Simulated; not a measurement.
# Molecular dynamics of C₂H₉AlN₂ (part 1 of 2)

C₂H₉AlN₂, SMILES C[N](C)[AlH][NH2], computed with RKS BLYP-d3bjatm/6-31G*.

The geometry comes from this level: PBE0-D4/def2-TZVP.

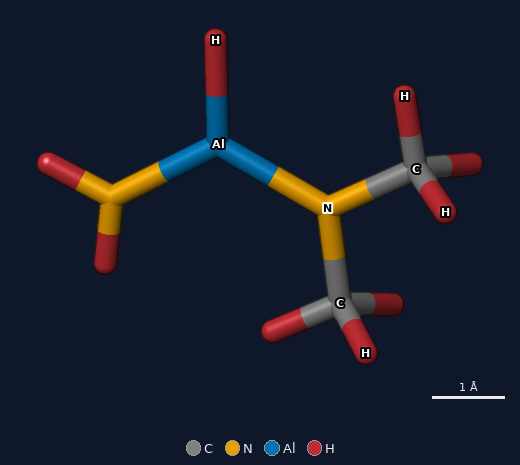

Fig. 1: The structure as given in the input (stick view, seen at a tilt). Sticks mark near contacts. Bond lengths as drawn: Al–H 1.58 Å, Al–N 1.77 to 1.78 Å, C–H 1.09 to 1.10 Å, C–N 1.44 Å and H–N 1.01 Å.

**Results in brief**

| quantity | value |
| --- | --- |
| outcome | finished |
| mean temperature over the second half | 303 K |
| trajectory | 30 steps, 15 fs |
| ensemble | nve |
| temperature in the input | 500 K |
| time step | 0.5 fs |
| potential energy (last step) | −11796.1755 eV |
| mean-field energy (last step) | −11795.6072 eV |
| dispersion energy (last step) | −0.5683 eV |
| SCF solution under orbital rotations (last step) | stable |
| largest force (length of the vector) (last step) | 1.716 eV/Å |
| dipole moment (last step) | 1.38 D |
| hardware | 4 threads of INTEL XEON PLATINUM @ 2.30GHz, 23 GiB of memory available, shared host |
| wall time | 20 s (CPU time 72 s) |
| peak memory | 0.61 GiB |

**Notes**

So short a trajectory is not equilibrated.

**The input**
```yaml
crystal:
  periodic: [false, false, false]
  atoms:
    - {symbol: C, position_ang: [-0.208911, 1.032685, -1.053857]}
    - {symbol: N, position_ang: [-0.335756, -0.174069, -0.279092]}
    - {symbol: C, position_ang: [-1.335076, -1.065869, -0.811242]}
    - {symbol: Al, position_ang: [0.611379, -0.553364, 1.173399]}
    - {symbol: N, position_ang: [1.818335, 0.589518, 1.781834]}
    - {symbol: H, position_ang: [0.555714, 1.691429, -0.634566]}
    - {symbol: H, position_ang: [-1.151545, 1.599493, -1.084984]}
    - {symbol: H, position_ang: [0.074170, 0.820714, -2.095816]}
    - {symbol: H, position_ang: [-1.407107, -1.973075, -0.205413]}
    - {symbol: H, position_ang: [-1.101659, -1.371693, -1.842114]}
    - {symbol: H, position_ang: [-2.331072, -0.598557, -0.830574]}
    - {symbol: H, position_ang: [0.366016, -1.924888, 1.918688]}
    - {symbol: H, position_ang: [2.054818, 1.486658, 1.392560]}
    - {symbol: H, position_ang: [2.377795, 0.411820, 2.599877]}
basis:
  gaussian: {orbitals: "6-31G*"}
hamiltonian: {xc: {name: BLYP}, dispersion: d3bjatm}
md: {timestep: 0.5 fs, n_steps: 30, ensemble: nve, temperature: 500, initial_velocities: maxwell_boltzmann, seed: 580}
```

Launch command:
```bash
dft run in.yaml --threads 4 --pin off --events-out ev --progress --plain --max-ram 10444MiB
```

**Output**
```
Functional definition: BLYP
  name "BLYP"
  cite "Becke, Phys. Rev. A 38, 3098 (1988) doi:10.1103/PhysRevA.38.3098"
  cite "Lee, Yang & Parr, Phys. Rev. B 37, 785 (1988) doi:10.1103/PhysRevB.37.785"
  parameter beta = 0.0042
  parameter a = 0.04918
  parameter b = 0.132
  parameter c = 0.2533
  parameter d = 0.349
  exchange = b88_x(beta = beta)
  correlation = lyp_c(a = a, b = b, c = c, d = d)
1302 factors; their error is unknown
mean field evaluation 1: about -11775.5417 eV, gradient 9.7e1 eV
mean field evaluation 2: about -11679.4943 eV, gradient 1.9e2 eV
mean field evaluation 4: about -11794.7414 eV, gradient 2.4e1 eV
mean field evaluation 8: about -11795.9122 eV, gradient 6.8e-2 eV
mean field evaluation 16: about -11795.8421 eV, gradient 1.5e-4 eV
mean field -11795.84211094 eV, -433.4892020681 hartree, gradient 3.9e-5 eV, S^2 0.000000; 0 other end points of the search recorded, 0 dependent functions left out
the calculation of the forces begins
reference -11795.84247069 eV, -433.4892152887 hartree; 24, 24 occupied and 73, 73 virtual orbitals, 1302 factors
md step     0: t =     0.00 fs  T =   500.0 K  F+E_penalty+E_count = -11796.42114480 eV  E_kin = 0.775560 eV  conserved = -11795.64558481 eV  (29 SCF iters)
these checks for a lower state are left out or cut short: starts, cluster_reference, orbital_swaps, neighbouring_geometries, increment
1302 factors; their error is unknown
mean field -11795.83870259 eV, -433.4890768134 hartree, gradient 1.0e-5 eV, S^2 0.000000; 0 other end points of the search recorded, 0 dependent functions left out
the calculation of the forces begins
reference -11795.83906224 eV, -433.4890900306 hartree; 24, 24 occupied and 73, 73 virtual orbitals, 1302 factors
md step     1: t =     0.50 fs  T =   497.6 K  F+E_penalty+E_count = -11796.41704310 eV  E_kin = 0.771798 eV  conserved = -11795.64524499 eV  (33 SCF iters)
[... from here on the SCF iterations and repeated set-up lines of each step are left out, up to the last step ...]
md step     2: t =     1.00 fs  T =   466.5 K  F+E_penalty+E_count = -11796.36775555 eV  E_kin = 0.723605 eV  conserved = -11795.64415006 eV  (33 SCF iters)
md step     3: t =     1.50 fs  T =   416.7 K  F+E_penalty+E_count = -11796.28917916 eV  E_kin = 0.646378 eV  conserved = -11795.64280108 eV  (33 SCF iters)
md step     4: t =     2.00 fs  T =   361.2 K  F+E_penalty+E_count = -11796.20179783 eV  E_kin = 0.560192 eV  conserved = -11795.64160601 eV  (33 SCF iters)
md step     5: t =     2.50 fs  T =   311.6 K  F+E_penalty+E_count = -11796.12416426 eV  E_kin = 0.483348 eV  conserved = -11795.64081588 eV  (33 SCF iters)
md step     6: t =     3.00 fs  T =   276.1 K  F+E_penalty+E_count = -11796.06873550 eV  E_kin = 0.428212 eV  conserved = -11795.64052374 eV  (33 SCF iters)
md step     7: t =     3.50 fs  T =   257.6 K  F+E_penalty+E_count = -11796.04019931 eV  E_kin = 0.399498 eV  conserved = -11795.64070141 eV  (32 SCF iters)
md step     8: t =     4.00 fs  T =   254.3 K  F+E_penalty+E_count = -11796.03576833 eV  E_kin = 0.394508 eV  conserved = -11795.64126055 eV  (31 SCF iters)
md step     9: t =     4.50 fs  T =   260.8 K  F+E_penalty+E_count = -11796.04658196 eV  E_kin = 0.404495 eV  conserved = -11795.64208745 eV  (31 SCF iters)
md step    10: t =     5.00 fs  T =   268.7 K  F+E_penalty+E_count = -11796.05972690 eV  E_kin = 0.416716 eV  conserved = -11795.64301112 eV  (31 SCF iters)
md step    11: t =     5.50 fs  T =   269.2 K  F+E_penalty+E_count = -11796.06127857 eV  E_kin = 0.417547 eV  conserved = -11795.64373124 eV  (32 SCF iters)
md step    12: t =     6.00 fs  T =   256.2 K  F+E_penalty+E_count = -11796.04122944 eV  E_kin = 0.397410 eV  conserved = -11795.64381970 eV  (32 SCF iters)
md step    13: t =     6.50 fs  T =   230.1 K  F+E_penalty+E_count = -11795.99991202 eV  E_kin = 0.356953 eV  conserved = -11795.64295897 eV  (31 SCF iters)
md step    14: t =     7.00 fs  T =   200.3 K  F+E_penalty+E_count = -11795.95207816 eV  E_kin = 0.310676 eV  conserved = -11795.64140238 eV  (31 SCF iters)
md step    15: t =     7.50 fs  T =   181.9 K  F+E_penalty+E_count = -11795.92224418 eV  E_kin = 0.282123 eV  conserved = -11795.64012155 eV  (32 SCF iters)
md step    16: t =     8.00 fs  T =   187.0 K  F+E_penalty+E_count = -11795.93005659 eV  E_kin = 0.289989 eV  conserved = -11795.64006781 eV  (32 SCF iters)
md step    17: t =     8.50 fs  T =   216.2 K  F+E_penalty+E_count = -11795.97653880 eV  E_kin = 0.335344 eV  conserved = -11795.64119448 eV  (33 SCF iters)
md step    18: t =     9.00 fs  T =   259.2 K  F+E_penalty+E_count = -11796.04457958 eV  E_kin = 0.401979 eV  conserved = -11795.64260021 eV  (31 SCF iters)
md step    19: t =     9.50 fs  T =   301.9 K  F+E_penalty+E_count = -11796.11184422 eV  E_kin = 0.468318 eV  conserved = -11795.64352610 eV  (33 SCF iters)
md step    20: t =    10.00 fs  T =   334.3 K  F+E_penalty+E_count = -11796.16244776 eV  E_kin = 0.518617 eV  conserved = -11795.64383105 eV  (33 SCF iters)
md step    21: t =    10.50 fs  T =   352.2 K  F+E_penalty+E_count = -11796.19002758 eV  E_kin = 0.546317 eV  conserved = -11795.64371092 eV  (32 SCF iters)
md step    22: t =    11.00 fs  T =   355.9 K  F+E_penalty+E_count = -11796.19540528 eV  E_kin = 0.552060 eV  conserved = -11795.64334534 eV  (33 SCF iters)
md step    23: t =    11.50 fs  T =   348.8 K  F+E_penalty+E_count = -11796.18385887 eV  E_kin = 0.541038 eV  conserved = -11795.64282090 eV  (33 SCF iters)
md step    24: t =    12.00 fs  T =   336.1 K  F+E_penalty+E_count = -11796.16348448 eV  E_kin = 0.521269 eV  conserved = -11795.64221550 eV  (33 SCF iters)
md step    25: t =    12.50 fs  T =   323.6 K  F+E_penalty+E_count = -11796.14368282 eV  E_kin = 0.502013 eV  conserved = -11795.64166988 eV  (32 SCF iters)
md step    26: t =    13.00 fs  T =   316.8 K  F+E_penalty+E_count = -11796.13283938 eV  E_kin = 0.491467 eV  conserved = -11795.64137248 eV  (33 SCF iters)
md step    27: t =    13.50 fs  T =   318.4 K  F+E_penalty+E_count = -11796.13542028 eV  E_kin = 0.493938 eV  conserved = -11795.64148219 eV  (33 SCF iters)
md step    28: t =    14.00 fs  T =   327.2 K  F+E_penalty+E_count = -11796.14963772 eV  E_kin = 0.507602 eV  conserved = -11795.64203588 eV  (33 SCF iters)
md step    29: t =    14.50 fs  T =   337.9 K  F+E_penalty+E_count = -11796.16706524 eV  E_kin = 0.524180 eV  conserved = -11795.64288503 eV  (33 SCF iters)
these checks for a lower state are left out or cut short: starts, cluster_reference, orbital_swaps, neighbouring_geometries, increment
1302 factors; their error is unknown
mean field -11795.60682730 eV, -433.4805555537 hartree, gradient 1.3e-5 eV, S^2 0.000000; 0 other end points of the search recorded, 0 dependent functions left out
the calculation of the forces begins
reference -11795.60718856 eV, -433.4805688299 hartree; 24, 24 occupied and 73, 73 virtual orbitals, 1302 factors
1302 factors; their error is unknown
mean field evaluation 256: about -11794.4225 eV, gradient 2.5e1 eV
mean field -11795.60682730 eV, -433.4805555537 hartree, gradient 3.5e-5 eV, S^2 0.000000; 1 other end points of the search recorded, 0 dependent functions left out
the calculation of the forces begins
reference -11795.60718856 eV, -433.4805688299 hartree; 24, 24 occupied and 73, 73 virtual orbitals, 1302 factors
md step    30: t =    15.00 fs  T =   342.6 K  F+E_penalty+E_count = -11796.17515565 eV  E_kin = 0.531477 eV  conserved = -11795.64367854 eV  (31 SCF iters)
```

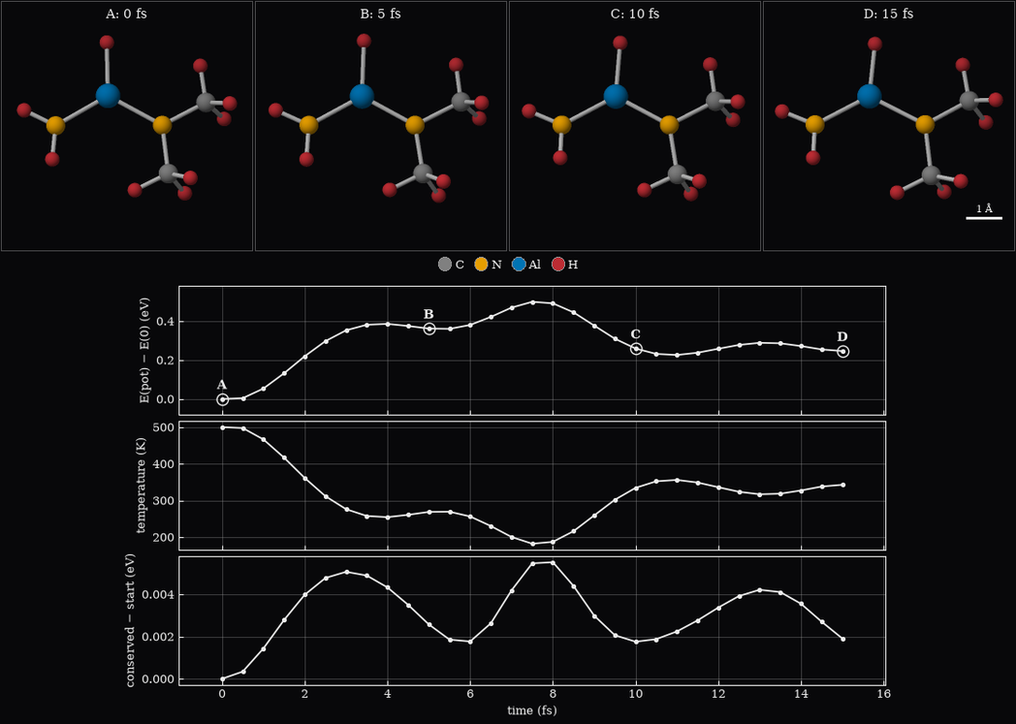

Fig. 2: Frames of the molecular dynamics (ball-and-stick, seen at a tilt) above the curves, on which the letters mark them. The trajectory kept here has 31 frames over 15 fs. The temperature starts at 500 K, ranges from 182 to 500 K and averages 303 K over the second half. The potential energy ends 0.246 eV above its first value. The conserved quantity stays within 0.0055 eV. After an unweighted best fit of the last frame on the first, the root-mean-square displacement is 0.14 Å, and H7 has moved furthest (0.23 Å).

```
Total energy: -11796.17551691 eV, -433.5014545115 hartree
Atom 0 at    -0.199019     1.054011    -1.114016 Å, force    -0.846792    -0.830030    -0.996326 eV/Å
Atom 1 at    -0.436163    -0.102103    -0.218010 Å, force    -0.002324    -0.305173    -0.448594 eV/Å
Atom 2 at    -1.356957    -1.127178    -0.826444 Å, force     0.880514     1.064342    -0.386414 eV/Å
Atom 3 at     0.639377    -0.554399     1.163345 Å, force    -0.188381     0.429189    -0.053982 eV/Å
Atom 4 at     1.869033     0.575118     1.843856 Å, force     0.029496     0.490975    -0.249387 eV/Å
Atom 5 at     0.589688     1.723329    -0.696240 Å, force    -0.765226     0.077453    -0.033159 eV/Å
Atom 6 at    -1.233216     1.540882    -1.358208 Å, force     1.670946    -0.073055     0.383944 eV/Å
Atom 7 at     0.228360     0.682030    -2.116419 Å, force    -0.489257     0.417808     0.764793 eV/Å
Atom 8 at    -1.366064    -2.059607    -0.254241 Å, force     0.191721    -0.154745     0.036323 eV/Å
Atom 9 at    -1.066608    -1.286097    -1.892520 Å, force     0.176078    -0.398735     0.284682 eV/Å
Atom 10 at    -2.384679    -0.771358    -0.903102 Å, force    -0.582790     0.379725     0.276092 eV/Å
Atom 11 at     0.232931    -1.914223     1.786492 Å, force     0.097626    -0.526502     0.357809 eV/Å
Atom 12 at     1.992514     1.545252     1.503844 Å, force     0.003514    -0.553606     0.215109 eV/Å
Atom 13 at     2.528373     0.385902     2.604516 Å, force    -0.175126    -0.017647    -0.150890 eV/Å
Dipole moment:     0.188455     0.199546    -0.083355 e Å
```

**Trajectory as extended XYZ (Å, eV, eV/Å), 15 of the 31 frames kept, from step=0 to step=30**
```
14
Properties=species:S:1:pos:R:3:forces:R:3 step=0 time_fs=0.0 energy=-11796.42115 temperature=500.0
C    -0.2089    1.0327   -1.0539    0.0749   0.3340  -0.1643
N    -0.3358   -0.1741   -0.2791    0.0889  -0.0314   0.1309
C    -1.3351   -1.0659   -0.8112   -0.2464  -0.2777  -0.0879
Al    0.6114   -0.5534    1.1734   -0.0411  -0.4349   0.2799
N     1.8183    0.5895    1.7818   -0.0370  -0.0232  -0.0286
H     0.5557    1.6914   -0.6346    0.2380   0.2104   0.1275
H    -1.1515    1.5995   -1.0850   -0.3055   0.1956  -0.0282
H     0.0742    0.8207   -2.0958    0.0852  -0.0519  -0.3499
H    -1.4071   -1.9731   -0.2054   -0.0306  -0.2755   0.1744
H    -1.1017   -1.3717   -1.8421    0.0580  -0.1036  -0.3436
H    -2.3311   -0.5986   -0.8306   -0.3334   0.1434  -0.0221
H     0.3660   -1.9249    1.9187   -0.0156  -0.1117   0.0672
H     2.0548    1.4867    1.3926    0.1357   0.5427  -0.2449
H     2.3778    0.4118    2.5999    0.3290  -0.1160   0.4896
14
Properties=species:S:1:pos:R:3:forces:R:3 step=2 time_fs=1.0 energy=-11796.36776 temperature=466.5
C    -0.2074    1.0235   -1.0592   -0.3414   1.1798  -0.3515
N    -0.3373   -0.1632   -0.2664   -0.3231  -0.4538  -0.4662
C    -1.3394   -1.0731   -0.8164    0.7122  -0.1894   0.0113
Al    0.6126   -0.5512    1.1701    0.0161  -0.7136   0.5709
N     1.8188    0.5871    1.7835    1.1209   0.1448   1.2451
H     0.5321    1.7064   -0.6232    0.3233   0.0525   0.0128
H    -1.1555    1.6348   -1.0852    0.2138  -0.3848  -0.1206
H     0.0866    0.8255   -2.1177   -0.0501  -0.0373   0.1631
H    -1.4099   -1.9801   -0.2231   -0.0057  -0.4389   0.3743
H    -1.1025   -1.3853   -1.8481    0.0524   0.0614  -0.2308
H    -2.3054   -0.6012   -0.8115   -1.0765   0.4158  -0.1486
H     0.3474   -1.9391    1.9143    0.0366   0.0808  -0.0289
H     2.0477    1.5000    1.3928    0.0505   0.0402   0.0183
H     2.4126    0.4020    2.6345   -0.7290   0.2425  -1.0493
```

Hardware used: 4 threads of Intel Xeon Platinum 8581C. The machine was shared with other jobs. The program was a development build.
